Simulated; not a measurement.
## Tc of CePRuO (P4/nmm) from its phonons

What Tc do the phonons of CePRuO (P4/nmm) give, and how does it depend on μ*? The cell shown first is a relaxed one, from steps not shown here.

Calculated with an electronic-structure code; DFT PBEsol, scalar-relativistic, plane waves, PAW, the trivalent lanthanide norm-conserving with 4f in the core; PAW set nc+soft_1.

In doubt: the program doubts the meshes or the phonons of the coupling sums, which bears on λ, Tc and transport values.

## Step 1: The cell after earlier relaxation steps

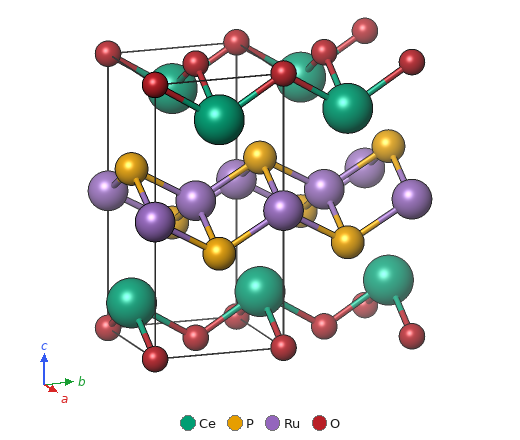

The starting structure, seen slightly off an axis (cerium teal, phosphorus orange, ruthenium purple, oxygen red). 1×2×1 cells are drawn. Some periodic images of atoms are drawn too.

## Step 2: Resistivity: q 2×2×1, k 6×6×3, scattering 8×8×8

The run that gives the couplings also evaluates McMillan's and Allen and Dynes's formulas and, where asked, the Eliashberg equations, over a range of μ*.

The input, input.yaml:

```yaml
crystal:
  lattice:
    - [4.0357064113, 0.0, 0.0]
    - [0.0, 4.0357064113, 0.0]
    - [0.0, 0.0, 8.3383663311]
  atoms:
    - { symbol: Ce, position: [0.0, 0.5, 0.8520805324] }
    - { symbol: Ce, position: [0.5, 0.0, 0.1479194676] }
    - { symbol: P, position: [0.5, 0.0, 0.6365370833] }
    - { symbol: P, position: [0.0, 0.5, 0.3634629167] }
    - { symbol: Ru, position: [0.0, 0.0, 0.5] }
    - { symbol: Ru, position: [0.5, 0.5, 0.5] }
    - { symbol: O, position: [0.5, 0.5, 0.0] }
    - { symbol: O, position: [0.0, 0.0, 0.0] }
kpoints:
  mp_grid: { grid: [6, 6, 3] }
hamiltonian:
  xc: pbesol
  pseudopotentials:
    kind: paw
    paw:
      Ce: "pseudopotentials/pbe/nc/lanthanide_3plus/Ce.nc.paw"
      folder: soft_1
    xc_functional: pbe
scf:
  occupations: { method: methfessel_paxton, width: 0.2 }
output:
  eigenvalues: true
phonons:
  method: dfpt
  qmesh: [2, 2, 1]
  temperatures: { t_max: 1000, t_step: 50 }
  qpath:
    path:
      - [[0.0, 0.0, 0.0], [0.0, 0.5, 0.0], [0.5, 0.5, 0.0], [0.0, 0.0, 0.0], [0.0, 0.0, 0.5], [0.0, 0.5, 0.5], [0.5, 0.5, 0.5], [0.0, 0.0, 0.5]]
      - [[0.0, 0.5, 0.0], [0.0, 0.5, 0.5]]
      - [[0.5, 0.5, 0.0], [0.5, 0.5, 0.5]]
    npoints: 10
  electrical_resistivity:
    mesh: [8, 8, 8]
    temperatures: [20.0, 50.0, 80.0, 100.0, 150.0, 200.0, 273.0, 300.0, 400.0, 500.0, 600.0, 800.0]
  superconductivity: { mesh: [8, 8, 8] }
```

Run with:

```console
$ dft run input.yaml --threads 8 --pin off --max-ram 20480MiB --backend cpu --events-out ev --progress --plain --runs-dir out
```

Numbers of over 12 decimals in the logs are rounded to 6 here.

Output:

```text
Ce: read from a norm-conserving record beside PAW files; such a site has no one-centre terms, and under a hybrid no exact exchange with its core (scaled_semilocal), whatever hamiltonian.pseudopotentials.frozen_core_exchange says
Engine: dft, aarch64-unknown-linux-gnu
Pseudopotentials: kind: paw
Pseudopotential: Ce, nc, valence charge 11, recommended cutoff 653.07327 eV (normal), <dir>
Pseudopotential: P, paw, valence charge 5, recommended cutoff 420 eV (normal), soft_1/P.paw
Pseudopotential: Ru, paw, valence charge 16, recommended cutoff 420 eV (normal), soft_1/Ru.paw
Pseudopotential: O, paw, valence charge 6, recommended cutoff 420 eV (normal), soft_1/O.paw
Functional definition: PBEsol
  exchange = pbesol_x
  correlation = pbesol_c
Crystal: 8 atoms, lattice volume = 135.806 Å³
Basis set: ecut = 653.07327 eV, 5135 PW (Γ), exchange–correlation on 72×72×144 points (8 copies of the dense FFT grid, shifted against one another)
Bands: 46, of which v1, the nominal top of the filled ones, is band 38 counted from 1 (37 counted from 0)
Symmetry: 16 space group operations
k-points: 20 of 108
Non-local potential: Ce, projectors of the file, l = 0: 2, l = 1: 2, l = 2: 2, l = 3: 1
Non-local potential: P, projectors of the file, l = 0: 2, l = 1: 2, l = 2: 1
Non-local potential: Ru, projectors of the file, l = 0: 3, l = 1: 2, l = 2: 2, l = 3: 1
Non-local potential: O, projectors of the file, l = 0: 2, l = 1: 2, l = 2: 1
PAW form: soft (Blöchl's): semilocal exchange-correlation on the pseudo side does not see the compensation charge
PAW frozen core: P, regenerated for the run's functional, and the local potential with it (the file was generated under x = pbe(κ = 0.804, μ = 0.219515), c = pbe(β = 0.066725))
PAW frozen core: Ru, regenerated for the run's functional, and the local potential with it (the file was generated under x = pbe(κ = 0.804, μ = 0.219515), c = pbe(β = 0.066725))
PAW frozen core: O, regenerated for the run's functional, and the local potential with it (the file was generated under x = pbe(κ = 0.804, μ = 0.219515), c = pbe(β = 0.066725))
PAW one-centre angular grid: P, 110 points (default); XC on 64 Gauss nodes
PAW one-centre angular grid: Ru, 590 points (default); XC on 64 Gauss nodes
PAW one-centre angular grid: O, 110 points (default); XC on 64 Gauss nodes
Initial density: superposition of atomic densities (chi_scale 0.1, normalization cell, long waves kept (reshape's long-wave potential 0.47 eV rms))
Initial wavefunctions: pseudopotential atomic-orbital guess
Functional: x = pbesol(κ = 0.804, μ = 0.123457), c = pbesol(β = 0.046)
SCF iter   1: F=—  HF=-16189.290350 eV  |F-HF|=—  |Δ(HF+E_count)|=         —  Δρ=8.94e-2  dr2=1.25e1  ethr=3.10e-3  ⟨swp⟩=6.8  Hψ=3960  notcnv=0
preconditioner: auto → Kerker (q_TF=auto, 2.477 Å⁻¹)  [metal: Δε(μ)=0.043 eV  Ē_g=10.489 eV  σ=0.200 eV  W_gap=0.18  n_scr=38 (ndim 8)  ℏωp=23.8 eV  f_vac=0.000  D(μ)=4.28/eV (n_scr^D=38)]
SCF iter   2: F=—  HF=-16187.069114 eV  |F-HF|=—  |Δ(HF+E_count)|=    2.22e0  S|Δr|=    0.00e0  Δρ=3.27e-2  dr2=2.03e0  ethr=3.10e-3  ⟨swp⟩=2.9  Hψ=1949  notcnv=0  defer=51
SCF iter   3: F=—  HF=-16186.704869 eV  |F-HF|=—  |Δ(HF+E_count)|=   3.64e-1  S|Δr|=    0.00e0  Δρ=1.03e-2  dr2=5.48e-1  ethr=2.68e-3  ⟨swp⟩=2.0  Hψ=1314  notcnv=0  defer=51
SCF iter   4: F=—  HF=-16186.631598 eV  |F-HF|=—  |Δ(HF+E_count)|=   7.33e-2  S|Δr|=    0.00e0  Δρ=4.31e-3  dr2=2.02e-1  ethr=7.21e-4  ⟨swp⟩=1.0  Hψ=1080  notcnv=0  defer=51
SCF iter   5: F=—  HF=-16186.596557 eV  |F-HF|=—  |Δ(HF+E_count)|=   3.50e-2  S|Δr|=    0.00e0  Δρ=2.57e-3  dr2=5.82e-2  ethr=2.65e-4  ⟨swp⟩=2.3  Hψ=1229  notcnv=0  defer=51
SCF iter   6: F=—  HF=-16186.585778 eV  |F-HF|=—  |Δ(HF+E_count)|=   1.08e-2  S|Δr|=    0.00e0  Δρ=9.18e-4  dr2=4.34e-3  ethr=7.66e-5  ⟨swp⟩=1.9  Hψ=1077  notcnv=0  defer=51
SCF iter   7: F=—  HF=-16186.584958 eV  |F-HF|=—  |Δ(HF+E_count)|=   8.20e-4  S|Δr|=    0.00e0  Δρ=3.39e-4  dr2=2.30e-4  ethr=5.71e-6  ⟨swp⟩=2.1  Hψ=1482  notcnv=0  defer=59
SCF iter   8: F=—  HF=-16186.584958 eV  |F-HF|=—  |Δ(HF+E_count)|=   4.98e-7  S|Δr|=    0.00e0  Δρ=8.33e-5  dr2=1.24e-5  ethr=3.02e-7  ⟨swp⟩=2.1  Hψ=1337  notcnv=0  defer=59
SCF iter   9: F=—  HF=-16186.584951 eV  |F-HF|=—  |Δ(HF+E_count)|=   7.00e-6  S|Δr|=    0.00e0  Δρ=2.04e-5  dr2=7.19e-7  ethr=1.63e-8  ⟨swp⟩=2.0  Hψ=1422  notcnv=0  defer=59
SCF iter  10: F=—  HF=-16186.585087 eV  |F-HF|=—  |Δ(HF+E_count)|=   1.35e-4  S|Δr|=    0.00e0  Δρ=5.26e-6  dr2=3.84e-8  ethr=9.46e-10  ⟨swp⟩=2.4  Hψ=1353  notcnv=0  defer=59
[...]
SCF 1 converged in 14 iterations: F = -16186.585087 eV  dr2 = 1.12e-12
  greatest PAW one-centre occupation: 1.000 electrons in one spin orbital (limit 2), on the Ru atom at site 5 (counted from 0), in its partial waves of l = 0
phonons: the bands overlap, so this run is a metal and interpolates without the dipole-dipole term. If the crystal is really an insulator or semiconductor, its LO-TO splitting is missing
NSCF: frozen V_eff on 20 k-points
NSCF: frozen V_eff on 32 k-points
DFPT response loops at q = (0, 0, 0) (fractional): preconditioner auto → Kerker (q_TF=auto, 2.477 Å⁻¹) (partly filled bands, converged f_vac=0.000); β = 1.00, the filter's whole step (`scf.mixing.beta` (0.50) is not read by the response loops under this deck's `scf.mixing.preconditioner`; to damp them name `kerker` or `kerker_dos`, under which they read `scf.mixing.beta`, and type it under 1.00, their step now; both keys bind the ground state too); Broyden in place of MSR1
NSCF: frozen V_eff on 64 k-points
DFPT response loops at q = (0, -0.5, 0) (fractional): mixed as the last ones told, above
NSCF: frozen V_eff on 64 k-points
DFPT response loops at q = (-0.5, -0.5, 0) (fractional): mixed as the last ones told, above
[...]
SCF iter   5: F=—  HF=-16186.596557 eV  |F-HF|=—  |Δ(HF+E_count)|=   3.50e-2  S|Δr|=    0.00e0  Δρ=2.57e-3  dr2=5.82e-2  ethr=2.65e-4  ⟨swp⟩=2.3  Hψ=1229  notcnv=0  defer=51
SCF iter   6: F=—  HF=-16186.585778 eV  |F-HF|=—  |Δ(HF+E_count)|=   1.08e-2  S|Δr|=    0.00e0  Δρ=9.18e-4  dr2=4.34e-3  ethr=7.66e-5  ⟨swp⟩=1.9  Hψ=1077  notcnv=0  defer=51
SCF iter   7: F=—  HF=-16186.584958 eV  |F-HF|=—  |Δ(HF+E_count)|=   8.20e-4  S|Δr|=    0.00e0  Δρ=3.39e-4  dr2=2.30e-4  ethr=5.71e-6  ⟨swp⟩=2.1  Hψ=1482  notcnv=0  defer=59
SCF iter   8: F=—  HF=-16186.584958 eV  |F-HF|=—  |Δ(HF+E_count)|=   4.98e-7  S|Δr|=    0.00e0  Δρ=8.33e-5  dr2=1.24e-5  ethr=3.02e-7  ⟨swp⟩=2.1  Hψ=1337  notcnv=0  defer=59
[...]
mean free path at 20 K (of a tensor a third of its trace): 7703 nm by what each carries, 4076 by the Fermi surface alone
  Hall coefficient in a weak field at 20 K (a third of the trace): -5.400e-10 m³/C (how far it moves between the two finest meshes is not known); by each state's relaxation time: -6.000e-10 m³/C; by a constant relaxation time: -3.279e-10 m³/C
  mean free path at 50 K (of a tensor a third of its trace): 179 nm by what each carries, 134 by the Fermi surface alone
  Hall coefficient in a weak field at 50 K (a third of the trace): 1.656e-10 m³/C (how far it moves between the two finest meshes is not known); by each state's relaxation time: 7.918e-11 m³/C; by a constant relaxation time: -3.287e-10 m³/C
  mean free path at 80 K (of a tensor a third of its trace): 58.9 nm by what each carries, 45.0 by the Fermi surface alone
  Hall coefficient in a weak field at 80 K (a third of the trace): 2.102e-10 m³/C (how far it moves between the two finest meshes is not known); by each state's relaxation time: 1.528e-10 m³/C; by a constant relaxation time: -3.239e-10 m³/C
  mean free path at 100 K (of a tensor a third of its trace): 37.8 nm by what each carries, 28.9 by the Fermi surface alone
  Hall coefficient in a weak field at 100 K (a third of the trace): 1.972e-10 m³/C (how far it moves between the two finest meshes is not known); by each state's relaxation time: 1.478e-10 m³/C; by a constant relaxation time: -3.223e-10 m³/C
  mean free path at 150 K (of a tensor a third of its trace): 18.8 nm by what each carries, 14.2 by the Fermi surface alone
  Hall coefficient in a weak field at 150 K (a third of the trace): 1.651e-10 m³/C (how far it moves between the two finest meshes is not known); by each state's relaxation time: 1.178e-10 m³/C; by a constant relaxation time: -3.222e-10 m³/C
  mean free path at 200 K (of a tensor a third of its trace): 12.5 nm by what each carries, 9.31 by the Fermi surface alone
  Hall coefficient in a weak field at 200 K (a third of the trace): 1.520e-10 m³/C (how far it moves between the two finest meshes is not known); by each state's relaxation time: 1.003e-10 m³/C; by a constant relaxation time: -3.250e-10 m³/C
  mean free path at 273 K (of a tensor a third of its trace): 8.68 nm by what each carries, 6.29 by the Fermi surface alone
  Hall coefficient in a weak field at 273 K (a third of the trace): 1.428e-10 m³/C (how far it moves between the two finest meshes is not known); by each state's relaxation time: 8.277e-11 m³/C; by a constant relaxation time: -3.331e-10 m³/C
  mean free path at 300 K (of a tensor a third of its trace): 7.90 nm by what each carries, 5.65 by the Fermi surface alone
  Hall coefficient in a weak field at 300 K (a third of the trace): 1.375e-10 m³/C (how far it moves between the two finest meshes is not known); by each state's relaxation time: 7.407e-11 m³/C; by a constant relaxation time: -3.372e-10 m³/C
  mean free path at 400 K (of a tensor a third of its trace): 6.19 nm by what each carries, 4.20 by the Fermi surface alone
  Hall coefficient in a weak field at 400 K (a third of the trace): 9.839e-11 m³/C (how far it moves between the two finest meshes is not known); by each state's relaxation time: 2.182e-11 m³/C; by a constant relaxation time: -3.562e-10 m³/C
  mean free path at 500 K (of a tensor a third of its trace): 5.36 nm by what each carries, 3.42 by the Fermi surface alone
  Hall coefficient in a weak field at 500 K (a third of the trace): 2.970e-11 m³/C (how far it moves between the two finest meshes is not known); by each state's relaxation time: -5.929e-11 m³/C; by a constant relaxation time: -3.785e-10 m³/C
  mean free path at 600 K (of a tensor a third of its trace): 4.84 nm by what each carries, 2.92 by the Fermi surface alone
  Hall coefficient in a weak field at 600 K (a third of the trace): -5.165e-11 m³/C (how far it moves between the two finest meshes is not known); by each state's relaxation time: -1.515e-10 m³/C; by a constant relaxation time: -4.015e-10 m³/C
  mean free path at 800 K (of a tensor a third of its trace): 4.21 nm by what each carries, 2.31 by the Fermi surface alone
  Hall coefficient in a weak field at 800 K (a third of the trace): -2.234e-10 m³/C (how far it moves between the two finest meshes is not known); by each state's relaxation time: -3.412e-10 m³/C; by a constant relaxation time: -4.457e-10 m³/C
  the resistivity times a path that all electrons share, by the Fermi surface of the deck's mesh alone (a third of the trace): 4.730e-15 Ω·m²
  not converged in the mesh (λ; λ_tr; the resistivity at 20 K by 16.58 %; the resistivity at 50 K by 4.00 %; the resistivity at 80 K by 3.58 %; the resistivity at 100 K by 4.65 %; the resistivity at 150 K by 5.87 %; the resistivity at 200 K by 5.58 %; the resistivity at 273 K by 5.20 %; the resistivity at 300 K by 5.18 %; the resistivity at 400 K by 11.25 %; the resistivity at 500 K by 16.58 %; the resistivity at 600 [...]
  vibrations of 4 cells: unjudged by the run; compare a larger repeat
  the changes of the potential over all sites missed a rigid shift's by 0.00 % (the site terms' by 0.02 %)
  at the force constants' own smearing the fine mesh and the k-points of their solves give squared frequencies that differ by 14.1 % of the larger at the most, at (0, 0, 0)
--- Superconductivity: potentials and phonons of a 2×2×1 supercell ---
           mesh         λ    ħω_log (meV)  μ* declared at (meV)
          8×8×8    0.3230          22.064               30.360
          4×4×4    0.2587          22.033               29.745
  λ by the species' shares of the modes' patterns: Ce 0.0770, P 0.1113, Ru 0.1077, O 0.0271
  with the Fermi level up to 67.0 meV (the hardest mode) off, states and modes as they are: density of states 1.0710 to 2.1237 /eV of one spin and cell, λ 0.1955 to 0.3997
  transition temperature on the deck's mesh (K), isotropic and anisotropic, restricted to the Fermi surface (FSR) and over the full bandwidth (FBW), and the last with the density of states resolved in a narrower window:
        μ*   McMillan   Allen–Dynes      iso. FSR      iso. FBW    aniso. FSR    aniso. FBW  narrow window
      0.08      0.497         0.504         0.417         0.412         0.628         0.637          0.637
      0.10      0.243         0.246         0.196         0.186         0.348         0.346          0.351
      0.12      0.098         0.099    none_found    none_found         0.178         0.169          0.175
      0.13      0.056         0.057    none_found    none_found         0.123         0.113          0.119
      0.14      0.030         0.030    none_found    none_found    none_found    none_found     none_found
      0.16      0.006         0.006    none_found    none_found    none_found    none_found     none_found
      0.20      0.000         0.000    none_found    none_found    none_found    none_found     none_found
  none_found: no transition down to 0.1 K
  isotope coefficients −∂ln Tc/∂ln M under μ* = 0.13, the force constants as they are, of the isotropic transitions restricted to the Fermi surface and over the full bandwidth: Ce - and -, P - and -, Ru - and -, O - and -
  gaps at the Fermi level over the full bandwidth under μ* = 0.1, 0.086 K: -0.002 to 0.098 meV
  gaps at the Fermi level over the full bandwidth under μ* = 0.13, 0.028 K: -0.004 to 0.033 meV
  not converged in the mesh (λ, the transition temperature): between neighbouring meshes, the two finest first, λ moves by 19.91 % and the anisotropic transition temperature over the full bandwidth at μ* = 0.13 by (not known); converged means that the two finest part by at most 2.00 % and 5.00 %
  vibrations of 4 cells: unjudged by the run; compare a larger repeat
  the changes of the potential over all sites missed a rigid shift's by 0.00 % (the site terms' by 0.02 %)
  at the force constants' own smearing the fine mesh and the k-points of their solves give squared frequencies that differ by 14.1 % of the larger at the most, at (0, 0, 0)
[key lines of the parts left out:]
SCF converged after 14 iterations
Free energy (F): -16186.585087 eV
Fermi energy:    13.302108 eV
```

It took 8.7 min on 8 threads of Arm Neoverse V1, shared host; peak memory 4.7 GiB.

In the SCF lines HF is the Harris–Foulkes energy and dr2 the Hartree energy of the density residual, in eV; the loop may stop once dr2 is under the threshold and the program's other checks hold. Hψ counts applications of the Hamiltonian.

The files freeze the 4f shell of Ce into the core, so its moment is left out.

Numbers from this step:

```
volume per atom                                                                : 16.98 Å³/atom
metallic on mesh                                                               : yes
gap on the k-mesh                                                              : 0 eV
zero point energy                                                              : 0.3914 eV/cell
share of imaginary modes in the plain interpolation between solved wavevectors : 6.00e-4
highest frequency, solved or plainly interpolated                              : 539.5 cm⁻¹
Debye temperature (second moment)                                              : 549 K
resistivity at 300 K                                                           : 251.5 μΩ cm, mean of the axes
coupling constant λ                                                            : 0.323
density of states at the Fermi level                                           : 1.756 states/eV a spin and cell
log mean phonon energy ħω_log                                                  : 22.06 meV
transport coupling constant λ_tr                                               : 0.3278, 0.3278, 0.4115 (xx, yy, zz)
Drude plasma energy                                                            : 3.531, 3.531, 0.7808 eV (xx, yy, zz)
resistivity times mean free path                                               : 19.22, 19.22, 103.5 × 10⁻¹⁶ Ω m² (xx, yy, zz)
second-moment phonon energy ħω₂                                                : 30.36 meV
```

An empty cell: under 1 mK by a formula, or no transition down to the floor of the Eliashberg search. Transition temperatures:

```tsv
μ*	McMillan Tc (K)	Allen–Dynes Tc (K)	isotropic Fermi-surface Tc (K)	isotropic full bandwidth Tc (K)	anisotropic Fermi-surface Tc (K)	anisotropic full bandwidth Tc (K)	anisotropic narrow window Tc (K)
0.08	0.497	0.504	0.417	0.412	0.628	0.637	0.637
0.1	0.243	0.246	0.196	0.186	0.348	0.346	0.351
0.12	0.0978	0.0989	-	-	0.178	0.169	0.175
0.13	0.0563	0.0569	-	-	0.123	0.113	0.119
0.14	0.0297	0.03	-	-	-	-	-
0.16	0.00584	0.0059	-	-	-	-	-
0.2	-	-	-	-	-	-	-
```

(Part 1 of 2 ends here.)

[Logs are printed without paths, hosts, clocks, repeated set-up lines and the standing remarks that a program may print on its own settings, such as how far it seeks lower states.]

[Hosts, paths, dates, database ids (printed as entryN), source tags and the programs' standing remarks are cut or masked in the printed files.]
